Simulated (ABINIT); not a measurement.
# How the form of the self-energy moves the gap of BaS (Fm-3m), part 2 of 2

How much does the gap of BaS (Fm-3m) depend on the approximation to the self-energy?

ABINIT 10.8.3; PBE and many-body steps on it, plane waves. Known limits of the many-body steps: not at the basis limit; no spin-orbit coupling.

So far. Step 5 (G0W0, Hybertsen-Louie plasmon pole): Against G0W0 in ABINIT (4×4×4 mesh, 558 bands, screening to 304.8 eV, Godby-Needs plasmon pole), the gap moves by +0.118 eV. Step 6 (G0W0, von der Linden-Horsch plasmon pole): Against G0W0 in ABINIT (4×4×4 mesh, 558 bands, screening to 304.8 eV, Godby-Needs plasmon pole), the gap moves by +0.049 eV.

## 7. G0W0, Engel-Farid plasmon pole

Level of this step: G0W0 on PBE, plane waves, norm-conserving pseudopotentials (ABINIT).

File run.abi:

```
acell 3*1.0 Angstrom
rprim 
  -0.000000000000 3.193750000000 3.193750000000
  3.193750000000 -0.000000000000 3.193750000000
  3.193750000000 3.193750000000 -0.000000000000
ntypat 2
znucl 56 16
natom 2
typat 1 2
xred 
  0.000000000000 0.000000000000 0.000000000000
  0.500000000000 0.500000000000 0.500000000000
pp_dirpath "pseudos"
pseudos "Ba.upf, S.upf"
ecut 20
ngkpt 4 4 4
nshiftk 1
shiftk 0 0 0
kptopt 1
chksymbreak 0
istwfk *1
occopt 1
irdwfk 1
optdriver 4
nband 558
gwcalctyp 0
ecutsigx 20
symsigma 1
nkptgw 2
kptgw 
  0.0000000000 0.0000000000 0.0000000000
  0.5000000000 0.5000000000 0.0000000000
bdgw 
  6 12
  7 10
ecuteps 11.2
irdscr 1
ppmodel 4
indata_prefix "in"
outdata_prefix "out"
tmpdata_prefix "tmp"
```

On the command line:

```
$ OMP_NUM_THREADS=1 mpirun -n 4 abinit run.abi > log
```

The program printed:

```text
.Version 10.8.3 of ABINIT. v10.8.2 released Aug 2026.

 Symmetries : space group Fm -3 m (#225); Bravais cF (face-center cubic)
[... echo of the input left out ...]
== DATASET  1 ==================================================================
-   mpi_nproc: 4, omp_nthreads: 1 (-1 if OMP is not activated)

--- !DatasetInfo
iteration_state: {dtset: 1, }
dimensions: {natom: 2, nkpt: 8, mband: 558, nsppol: 1, nspinor: 1, nspden: 1, mpw: 1893, }
cutoff_energies: {ecut:  20.0, pawecutdg:  -1.0, }
[...]
Band     E0 <VxcDFT>   SigX SigC(E0)      Z dSigC/dE  Sig(E)    E-E0       E
[...]
9   5.827  -7.957  -4.168  -3.694   0.832  -0.201  -7.878   0.079   5.906
       10   9.648 -10.954  -6.025  -4.356   0.819  -0.220 -10.484   0.470  10.118

== END DATASET(S) ==============================================================
================================================================================

 -outvars: echo values of variables after computation  --------
           etotal      0.0000000000E+00
            nband         558
             nkpt           8
          spgroup         225
 [... the other variables as echoed above ...]

 Calculation completed.
```

Run time: 99 s. Hardware: 4 MPI ranks of Intel Xeon 6975P-C (Granite Rapids), shared host; peak memory 3 GiB.

Numbers from this step:

```
G0W0 gap on the points computed              : 3.726 eV
starting gap on the mesh                     : 2.146 eV
k of the valence top                         : 0, 0, 0
k of the conduction bottom                   : 0.5, 0.5, 0
least direct G0W0 gap on the computed points : 3.870 eV
```

Against G0W0 in ABINIT (4×4×4 mesh, 558 bands, screening to 304.8 eV, Godby-Needs plasmon pole), the gap moves by +0.111 eV.

## 8. One-shot Hartree-Fock

This step: one-shot Hartree-Fock on PBE, plane waves, norm-conserving pseudopotentials.

Edit run.abi of step 7 so:

```diff
@@ -24,4 +24,4 @@
 optdriver 4
-nband 558
-gwcalctyp 0
+nband 12
+gwcalctyp 5
 ecutsigx 20
@@ -35,5 +35,4 @@
   7 10
-ecuteps 11.2
-irdscr 1
-ppmodel 4
+ixc_sigma 40
+fftgw 31
 indata_prefix "in"
```

The program printed:

```text
.Version 10.8.3 of ABINIT. v10.8.2 released Aug 2026.

 Symmetries : space group Fm -3 m (#225); Bravais cF (face-center cubic)
[... echo of the input left out ...]
== DATASET  1 ==================================================================
-   mpi_nproc: 4, omp_nthreads: 1 (-1 if OMP is not activated)

--- !DatasetInfo
iteration_state: {dtset: 1, }
dimensions: {natom: 2, nkpt: 8, mband: 12, nsppol: 1, nspinor: 1, nspden: 1, mpw: 1893, }
cutoff_energies: {ecut:  20.0, pawecutdg:  -1.0, }
[...]
Band     E0 <VxcDFT>   SigX SigC(E0)      Z dSigC/dE  Sig(E)    E-E0       E
[...]
9   5.827  -7.957  -4.168   0.000   1.000   0.000  -4.168   3.789   9.616
       10   9.648 -10.954  -6.025   0.000   1.000   0.000  -6.025   4.929  14.577

== END DATASET(S) ==============================================================
================================================================================

 -outvars: echo values of variables after computation  --------
           etotal      0.0000000000E+00
            nband          12
             nkpt           8
          spgroup         225
 [... the other variables as echoed above ...]

 Calculation completed.
```

The job ended after 1.9 s (4 MPI ranks; peak memory 0.12 GiB).

Numbers from this step:

* quasiparticle gap on the points computed: 9.072 eV
* starting gap on the mesh: 2.146 eV
* k of the valence top: 0, 0, 0
* k of the conduction bottom: 0.5, 0.5, 0
* least direct quasiparticle gap on the computed points: 9.254 eV

Against G0W0 in ABINIT (4×4×4 mesh, 558 bands, screening to 304.8 eV, Godby-Needs plasmon pole), the gap moves by +5.457 eV.

## 9. Screening, 4×4×4 mesh, 558 bands, screening to 304.8 eV

This step: RPA screening on PBE, plane waves, norm-conserving pseudopotentials.

Edit run.abi of step 8 so:

```diff
@@ -23,16 +23,11 @@
 irdwfk 1
-optdriver 4
-nband 12
-gwcalctyp 5
-ecutsigx 20
-symsigma 1
-nkptgw 2
-kptgw 
-  0.0000000000 0.0000000000 0.0000000000
-  0.5000000000 0.5000000000 0.0000000000
-bdgw 
-  6 12
-  7 10
-ixc_sigma 40
-fftgw 31
+optdriver 3
+nband 558
+ecuteps 11.2
+inclvkb 2
+awtr 1
+symchi 1
+gwcalctyp 1
+nfreqre 0
+nfreqim 16
 indata_prefix "in"
```

The program printed:

```text
.Version 10.8.3 of ABINIT. v10.8.2 released Aug 2026.

 Symmetries : space group Fm -3 m (#225); Bravais cF (face-center cubic)
[... echo of the input left out ...]
== DATASET  1 ==================================================================
-   mpi_nproc: 4, omp_nthreads: 1 (-1 if OMP is not activated)

--- !DatasetInfo
iteration_state: {dtset: 1, }
dimensions: {natom: 2, nkpt: 8, mband: 558, nsppol: 1, nspinor: 1, nspden: 1, mpw: 1893, }
cutoff_energies: {ecut:  20.0, pawecutdg:  -1.0, }
electrons: {nelect:   1.60000000E+01, charge:   0.00000000E+00, occopt:   1.00000000E+00, tsmear:   1.00000000E-02, }

 SCREENING: Calculation of the susceptibility and dielectric matrices

 Based on a program developped by R.W. Godby, V. Olevano, G. Onida, and L. Reining.
 Incorporated in ABINIT by V. Olevano, G.-M. Rignanese, and M. Torrent.
.Using double precision arithmetic ; gwpc =  8

[... cell and pseudopotentials left out ...]
--------------------------------------------------------------------------------

 ==== K-mesh for the wavefunctions ====
 Number of points in the irreducible wedge :     8
[... list of points left out ...]
 Together with 48 symmetry operations and time-reversal symmetry
 yields    64 points in the full Brillouin Zone.

 ==== Q-mesh for the screening function ====
 Number of points in the irreducible wedge :     8
[... list of points left out ...]
 Together with 48 symmetry operations and time-reversal symmetry
 yields    64 points in the full Brillouin Zone.

 setmesh: FFT mesh size selected  =    30x   30x   30
          total number of points  =        27000

 vcoul_init : cutoff-mode = AUXILIARY_FUNCTION
 q-points for optical limit:   1
     1)      0.000010    0.000020    0.000030

- screening: taking advantage of time-reversal symmetry
- Maximum band index for partially occupied states nbvw = 8
- Remaining bands to be divided among processors   nbcw = 550
- Number of bands treated by each node ~137

 Number of electrons calculated from density =   16.0000; Expected =   16.0000
 average of density, n =  0.036391
 r_s =    1.8720
 omega_plasma =   18.4014 [eV]

 calculating chi0 at frequencies [eV] :
  1    0.000000E+00    0.000000E+00
  2    0.000000E+00    5.107465E+03
  3    0.000000E+00    9.547064E+02
[...]
16    0.000000E+00    7.755887E-01
 17    0.000000E+00    1.449759E-01

--------------------------------------------------------------------------------
  q-point number  1        q = ( 0.000000, 0.000000, 0.000000) [r.l.u.]
--------------------------------------------------------------------------------
[... chi0 elements left out ...]
  [... further frequencies ...]

 No. of calculated frequencies >  15, stop printing
 For q-point:  0.000010 0.000020 0.000030
  dielectric constant =   4.7383
  dielectric constant without local fields =   5.5896

  Average fulfillment of the sum rule on Im[epsilon] for q-point    1 :     99.55  [%]
[... wings left out ...]
  q-point number  2        q = ( 0.250000, 0.000000, 0.000000) [r.l.u.]
--------------------------------------------------------------------------------
[... chi0 elements left out ...]
  [... further frequencies ...]

 No. of calculated frequencies >  15, stop printing
  Average fulfillment of the sum rule on Im[epsilon] for q-point    2 :    102.38  [%]

 [... 6 further q-points ...]
```

Elapsed: 29 min, on 4 MPI ranks; peak memory 3.1 GiB.

Numbers from this step:

- ε∞ with local fields, on this mesh, along the program's q direction: 4.738
- the same without local fields: 5.590
- plasma frequency: 18.40 eV
- plane waves in the screening matrix: 749

## 10. G0W0, analytic continuation

This step: G0W0 on PBE, plane waves, norm-conserving pseudopotentials.

Edit run.abi of step 9 so:

```diff
@@ -23,11 +23,19 @@
 irdwfk 1
-optdriver 3
+optdriver 4
 nband 558
+gwcalctyp 1
+ecutsigx 20
+symsigma 1
+nkptgw 2
+kptgw 
+  0.0000000000 0.0000000000 0.0000000000
+  0.5000000000 0.5000000000 0.0000000000
+bdgw 
+  6 12
+  7 10
 ecuteps 11.2
-inclvkb 2
-awtr 1
-symchi 1
-gwcalctyp 1
-nfreqre 0
-nfreqim 16
+irdscr 1
+nomegasi 12
+omegasimax 25 eV
+gwmem 01
 indata_prefix "in"
```

The program printed:

```text
.Version 10.8.3 of ABINIT. v10.8.2 released Aug 2026.

 Symmetries : space group Fm -3 m (#225); Bravais cF (face-center cubic)
[... echo of the input left out ...]
== DATASET  1 ==================================================================
-   mpi_nproc: 4, omp_nthreads: 1 (-1 if OMP is not activated)

--- !DatasetInfo
iteration_state: {dtset: 1, }
dimensions: {natom: 2, nkpt: 8, mband: 558, nsppol: 1, nspinor: 1, nspden: 1, mpw: 1893, }
cutoff_energies: {ecut:  20.0, pawecutdg:  -1.0, }
[...]
Band     E0 <VxcDFT>   SigX SigC(E0)      Z dSigC/dE  Sig(E)    E-E0       E
[...]
10   4.894 -10.954  -6.025  -4.164   0.823  -0.211 -10.333   0.621   5.515
       10   0.000   0.000   0.000  -0.134  -0.045  -0.067  -0.148  -0.148  -0.148

== END DATASET(S) ==============================================================
================================================================================

 -outvars: echo values of variables after computation  --------
           etotal      0.0000000000E+00
            nband         558
             nkpt           8
          spgroup         225
 [... the other variables as echoed above ...]

 Calculation completed.
```

The job ended after 3 min (4 MPI ranks; peak memory 4 GiB; 12 min of CPU time).

This step gave:

```
G0W0 gap on the points computed              : 3.585 eV
starting gap on the mesh                     : 2.146 eV
k of the valence top                         : 0, 0, 0
k of the conduction bottom                   : 0.5, 0.5, 0
least direct G0W0 gap on the computed points : 3.743 eV
```

Against G0W0 in ABINIT (4×4×4 mesh, 558 bands, screening to 304.8 eV, Godby-Needs plasmon pole), the gap moves by −0.030 eV.

## 11. The runs together

Times are wall times on 4 MPI ranks of Intel Xeon 6975P-C (Granite Rapids), shared host, good to a factor of about two. A run's time includes the screening step that it read.

| run | mesh | bands | screening cutoff (eV) | DFT gap (eV) | gap on the mesh (eV) | direct (eV) | ε∞ used | time |
| --- | --- | --- | --- | --- | --- | --- | --- | --- |
| G0W0, Godby-Needs plasmon pole | 4×4×4 | 558 | 304.8 | 2.146 | 3.615 | 3.751 | 4.74 | 12 min |
| G0W0, Hybertsen-Louie plasmon pole | 4×4×4 | 558 | 304.8 | 2.146 | 3.733 | 3.870 | 4.74 | 11 min |
| G0W0, von der Linden-Horsch plasmon pole | 4×4×4 | 558 | 304.8 | 2.146 | 3.664 | 3.810 | 4.74 | 4.9 min |
| G0W0, Engel-Farid plasmon pole | 4×4×4 | 558 | 304.8 | 2.146 | 3.726 | 3.870 | 4.74 | 4.7 min |
| one-shot Hartree-Fock | 4×4×4 | - | - | 2.146 | 9.072 | 9.254 | - | 1.9 s |
| G0W0, analytic continuation | 4×4×4 | 558 | 304.8 | 2.146 | 3.585 | 3.743 | 4.74 | 32 min |

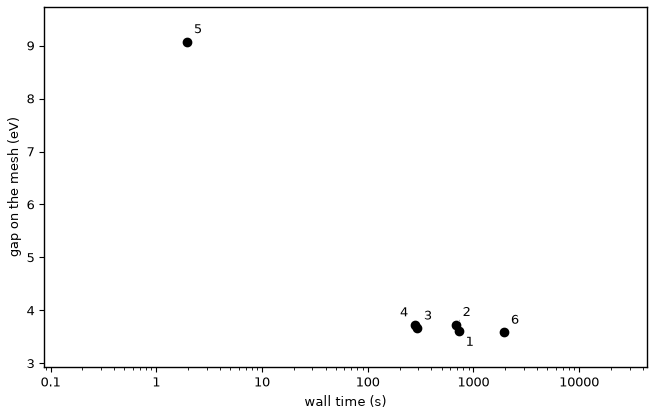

Result against wall time. Points are numbered: 1 G0W0, Godby-Needs plasmon ; 2 G0W0, Hybertsen-Louie plas; 3 G0W0, von der Linden-Horsc; 4 G0W0, Engel-Farid plasmon ; 5 one-shot Hartree-Fock; 6 G0W0, analytic continuatio.

## 12. What came out

| Property | Result |
| --- | --- |
| G0W0, Godby-Needs plasmon pole | 3.615 eV |
| G0W0, Hybertsen-Louie plasmon pole | 3.733 eV |
| G0W0, von der Linden-Horsch plasmon pole | 3.664 eV |
| G0W0, Engel-Farid plasmon pole | 3.726 eV |
| one-shot Hartree-Fock | 9.072 eV |
| G0W0, analytic continuation | 3.585 eV |
| known limits | not at the basis limit; no spin-orbit coupling |

**Reading.** G0W0, Hybertsen-Louie plasmon pole: +0.118 eV against G0W0, Godby-Needs plasmon pole. G0W0, von der Linden-Horsch plasmon pole: +0.049 eV against G0W0, Godby-Needs plasmon pole. G0W0, Engel-Farid plasmon pole: +0.111 eV against G0W0, Godby-Needs plasmon pole. One-shot Hartree-Fock: +5.457 eV against G0W0, Godby-Needs plasmon pole. G0W0, analytic continuation: −0.030 eV against G0W0, Godby-Needs plasmon pole. Bare exchange alone opens the gap to 9.07 eV; against G0W0, correlation takes back 5.46 eV. Bands and cutoff are finite, so the gap is not at the basis limit. The miss can reach some tenths of an eV and take either sign; the mesh is an error of its own. In the G0W0 runs levels were corrected at 2 k points alone, so a gap called «on the mesh» is the least over those, and an edge elsewhere would be missed. The many-body steps are scalar-relativistic: spin-orbit coupling is not in them.

[Paths, hosts, dates, memory and timing lines, banners, echoed tables and standing remarks are left out of the program output.]

[Logs are printed without paths, hosts, clocks, repeated set-up lines and the standing remarks that a program may print on its own settings, such as how far it seeks lower states.]

[Runs of the session that timed out or met a known fault of the program may be left out.]

[Hosts, paths, dates, database ids (printed as entryN), source tags and the programs' standing remarks are cut or masked in the printed files.]

[G0W0 gaps are taken among the corrected bands and points alone; a level outside them can change the order at an edge.]

[Where the unnamed code stands beside ABINIT at settings called matched, ABINIT's density can come from a denser mesh and the files from another edition; pairs whose starting gaps differed by over 0.03 eV were left out, so agreement reads better than it is.]
